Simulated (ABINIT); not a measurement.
**Optical-spectrum calculation, with input and output: ZrC (part 1 of 2)**

ZrC (Fm-3m, 2 atoms in the cell), computed with Kohn-Sham DFT of a periodic cell, PBE, PseudoDojo NC SR PBE v0.4.1 standard, no spin polarisation (ABINIT 10.8.3).

The structure derives from an entry of the Crystallography Open Database.

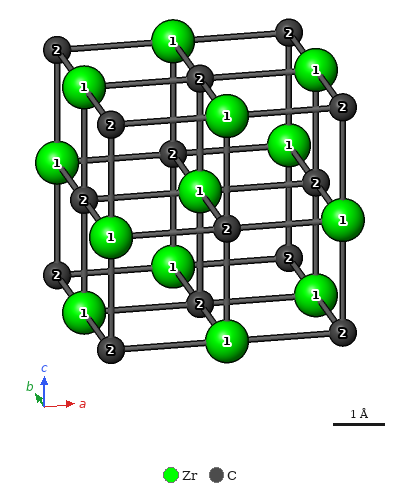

*The input geometry (ball-and-stick view of the cell 4 times as large as that of the calculation, set on its symmetry axes, seen at an oblique angle; atoms are numbered from 1 in the order of the input). An atom can appear more than once, as a periodic image.*

Near neighbours in the periodic cell (some may lie outside the picture): Zr has 6 C at 2.37 Å; C has 6 Zr at 2.37 Å.

## The input
```
ndtset 3

pp_dirpath "./"
pseudos "Zr.upf, C.upf"

acell 3*1.0 Angstrom
rprim
     0.0000000000     2.3650000000     2.3650000000
     2.3650000000     0.0000000000     2.3650000000
     2.3650000000     2.3650000000     0.0000000000
ntypat 2
znucl 40 6
natom 2
typat 1 2
xred
            1/2            1/2            1/2
            0.0            0.0            0.0

ecut 31.0

ngkpt 6 6 6
nshiftk 4
shiftk
     0.5000000000     0.5000000000     0.5000000000
     0.5000000000     0.0000000000     0.0000000000
     0.0000000000     0.5000000000     0.0000000000
     0.0000000000     0.0000000000     0.5000000000
istwfk *1

ixc 11

occopt 3
tsmear 0.05 eV

nstep 80

iomode 3
prteig 0
prtebands 0

nband1 12
tolvrs1 1.0e-12
prtden1 1
prtwf1 0
kptopt1 1

iscf2 -3
getden2 1
nband2 18
nbdbuf2 4
tolwfr2 1.0e-12
nstep2 120
prtden2 0
kptopt2 1

optdriver3 8
wfk_task3 "wfk_optics_fullbz"
getwfk3 2
nband3 14
kptopt3 1
prtevk3 1
inclvkb3 2
```

## File optic.abi
```
&FILES
 ddkfile_1 = 'runo_DS3_1_EVK.nc',
 ddkfile_2 = 'runo_DS3_2_EVK.nc',
 ddkfile_3 = 'runo_DS3_3_EVK.nc',
 wfkfile = 'runo_DS3_WFK.nc'
/
&PARAMETERS
 broadening = 0.005512,
 domega = 0.002,
 maxomega = 0.8,
 scissor = 0.000000,
 tolerance = 0.002
/
&COMPUTATIONS
 num_lin_comp = 1,
 lin_comp = 11,
 num_nonlin_comp = 0
/
```

Hardware: 1 thread of Arm Neoverse V1, 24 GiB of memory available, shared host.

Run as:
```bash
abinit run.abi > log 2>&1
optic optic.abi > optic.log 2>&1
```

## Log
```
.Version 10.8.3 of ABINIT
 DATASET    1 : space group Fm -3 m (#225); Bravais cF (face-center cubic)
================================================================================
 Values of the parameters that define the memory need for DATASET  1.
     intxc =       0    ionmov =       0      iscf =       7    lmnmax =       6
     lnmax =       6     mgfft =      32  mpssoang =       3    mqgrid =    3001
     natom =       2  nloc_mem =       1    nspden =       1   nspinor =       1
    nsppol =       1      nsym =      48    n1xccc =    2501    ntypat =       2
    occopt =       3   xclevel =       2
       mpw =        1480          nfft =       32768          nkpt =          28
================================================================================
================================================================================

 DATASET    2 : space group Fm -3 m (#225); Bravais cF (face-center cubic)
================================================================================
 Values of the parameters that define the memory need for DATASET  2.
     intxc =       0    ionmov =       0      iscf =      -3    lmnmax =       6
     lnmax =       6     mgfft =      32  mpssoang =       3    mqgrid =    3001
     natom =       2  nloc_mem =       1    nspden =       1   nspinor =       1
    nsppol =       1      nsym =      48    n1xccc =    2501    ntypat =       2
    occopt =       3   xclevel =       2
       mpw =        1480          nfft =       32768          nkpt =          28
================================================================================
================================================================================

 DATASET    3 : space group Fm -3 m (#225); Bravais cF (face-center cubic)
================================================================================
 Values of the parameters that define the memory need for DATASET  3.
     intxc =       0    ionmov =       0      iscf =       7    lmnmax =       6
     lnmax =       6     mgfft =      32  mpssoang =       3    mqgrid =    3001
     natom =       2  nloc_mem =       1    nspden =       1   nspinor =       1
    nsppol =       1      nsym =      48    n1xccc =    2501    ntypat =       2
    occopt =       3   xclevel =       2
       mpw =        1480          nfft =       32768          nkpt =          28
================================================================================
================================================================================

--------------------------------------------------------------------------------
------------- Echo of variables that govern the present computation ------------
--------------------------------------------------------------------------------
 -outvars: echo values of preprocessed input variables --------
            acell      1.8897261259E+00  1.8897261259E+00  1.8897261259E+00 Bohr
              amu      9.12240000E+01  1.20110000E+01
             ecut      3.10000000E+01 Hartree
           getden1          0
           getden2          1
           getden3          0
           getwfk1          0
           getwfk2          0
           getwfk3          2
             iscf1          7
             iscf2         -3
             iscf3          7
              ixc          11
           jdtset        1    2    3
         kptrlatt        6   -6    6     -6    6    6     -6   -6    6
          kptrlen      5.36304275E+01
            natom           2
            nband1         12
            nband2         18
            nband3         14
           nbdbuf1          0
           nbdbuf2          4
           nbdbuf3          0
           ndtset           3
            ngfft          32      32      32
             nkpt          28
            nstep1         80
            nstep2        120
            nstep3         80
             nsym          48
           ntypat           2
           occopt           3
        optdriver1          0
        optdriver2          0
        optdriver3          8
           prtden1          1
           prtden2          0
           prtden3          1
        prtebands           0
           prteig           0
           prtevk1          0
           prtevk2          0
           prtevk3          1
            prtwf1          0
            prtwf2          1
            prtwf3          1
            rprim      0.0000000000E+00  2.3650000000E+00  2.3650000000E+00
                       2.3650000000E+00  0.0000000000E+00  2.3650000000E+00
                       2.3650000000E+00  2.3650000000E+00  0.0000000000E+00
           shiftk      5.00000000E-01  5.00000000E-01  5.00000000E-01
          spgroup         225
           tolvrs1     1.00000000E-12
           tolvrs2     0.00000000E+00
           tolvrs3     0.00000000E+00
           tolwfr1     0.00000000E+00
           tolwfr2     1.00000000E-12
           tolwfr3     0.00000000E+00
           tsmear      1.83746611E-03 Hartree
            typat      1  2
         wfk_task1          0
         wfk_task2          0
         wfk_task3          7
           xangst      2.3650000000E+00  2.3650000000E+00  2.3650000000E+00
                       0.0000000000E+00  0.0000000000E+00  0.0000000000E+00
            xcart      4.4692022878E+00  4.4692022878E+00  4.4692022878E+00
                       0.0000000000E+00  0.0000000000E+00  0.0000000000E+00
             xred      5.0000000000E-01  5.0000000000E-01  5.0000000000E-01
                       0.0000000000E+00  0.0000000000E+00  0.0000000000E+00
            znucl       40.00000    6.00000

================================================================================

 chkinp: Checking input parameters for consistency, jdtset=   1.

 chkinp: Checking input parameters for consistency, jdtset=   2.

 chkinp: Checking input parameters for consistency, jdtset=   3.

================================================================================
== DATASET  1 ==================================================================

--- !DatasetInfo
iteration_state: {dtset: 1, }
dimensions: {natom: 2, nkpt: 28, mband: 12, nsppol: 1, nspinor: 1, nspden: 1, mpw: 1480, }
cutoff_energies: {ecut:  31.0, pawecutdg:  -1.0, }
electrons: {nelect:   1.60000000E+01, charge:   0.00000000E+00, occopt:   3.00000000E+00, tsmear:   1.83746611E-03, }
meta: {optdriver: 0, ionmov: 0, optcell: 0, iscf: 7, paral_kgb: 0, }
...

 Exchange-correlation functional for the present dataset will be:
  GGA: Perdew-Burke-Ernzerhof functional - ixc=11
  J.P.Perdew, K.Burke, M.Ernzerhof, PRL 77, 3865 (1996)

 Real(R)+Recip(G) space primitive vectors, cartesian coordinates (Bohr,Bohr^-1):
 R(1)=  0.0000000  4.4692023  4.4692023  G(1)= -0.1118768  0.1118768  0.1118768
 R(2)=  4.4692023  0.0000000  4.4692023  G(2)=  0.1118768 -0.1118768  0.1118768
 R(3)=  4.4692023  4.4692023  0.0000000  G(3)=  0.1118768  0.1118768 -0.1118768
 Unit cell volume ucvol=  1.7853363E+02 bohr^3
 Angles (23,13,12)=  6.00000000E+01  6.00000000E+01  6.00000000E+01 degrees

 getcut: wavevector=  0.0000  0.0000  0.0000  ngfft=  32  32  32
         ecut(hartree)=     31.000   => boxcut(ratio)=   2.02004

--- Pseudopotential description ------------------------------------------------
- pspini: atom type   1  psp file is ./Zr.upf
  40.00000  12.00000  171031                  znucl, zion, pspdat
12 -101130 2 -1 1622                          pspcod,pspxc,lmax,lloc,mmax
     nproj     2     2     2

- pspini: atom type   2  psp file is ./C.upf
   6.00000   4.00000  171031                  znucl, zion, pspdat
12 -101130 1 -1 1248                          pspcod,pspxc,lmax,lloc,mmax
     nproj     2     2     0

   3.69795345E+02                                ecore*ucvol(ha*bohr**3)
--------------------------------------------------------------------------------

================================================================================

--- !BeginCycle
iteration_state: {dtset: 1, }
solver: {iscf: 7, nstep: 80, nline: 4, wfoptalg: 0, }
tolerances: {tolvrs: 1.00E-12, }
...

     iter   Etot(hartree)      deltaE(h)  residm     vres2
 ETOT  1  -56.507248446611    -5.651E+01 8.522E-02 6.261E+02
 ETOT  2  -56.391264484609     1.160E-01 1.148E-02 1.102E+03
 ETOT  3  -56.705999853805    -3.147E-01 5.849E-03 6.824E-01
 ETOT  4  -56.706292962072    -2.931E-04 9.059E-03 2.954E-01
 ETOT  5  -56.706303476595    -1.051E-05 1.906E-03 2.558E-01
 ETOT  6  -56.706378592431    -7.512E-05 3.816E-03 3.192E-02
 ETOT  7  -56.706389213788    -1.062E-05 3.015E-04 1.057E-04
 ETOT  8  -56.706389245888    -3.210E-08 6.396E-04 2.697E-06
 ETOT  9  -56.706389246640    -7.514E-10 1.185E-04 3.169E-07
 ETOT 10  -56.706389246746    -1.057E-10 2.116E-04 1.908E-09
 ETOT 11  -56.706389246746    -6.608E-13 7.234E-05 6.388E-11
 ETOT 12  -56.706389246746     3.055E-13 1.273E-04 5.079E-13

 At SCF step   12       vres2   =  5.08E-13 < tolvrs=  1.00E-12 =>converged.

 Cartesian components of stress tensor (hartree/bohr^3)
  sigma(1 1)=  1.35671699E-04  sigma(3 2)=  0.00000000E+00
  sigma(2 2)=  1.35671699E-04  sigma(3 1)=  0.00000000E+00
  sigma(3 3)=  1.35671699E-04  sigma(2 1)=  0.00000000E+00
```
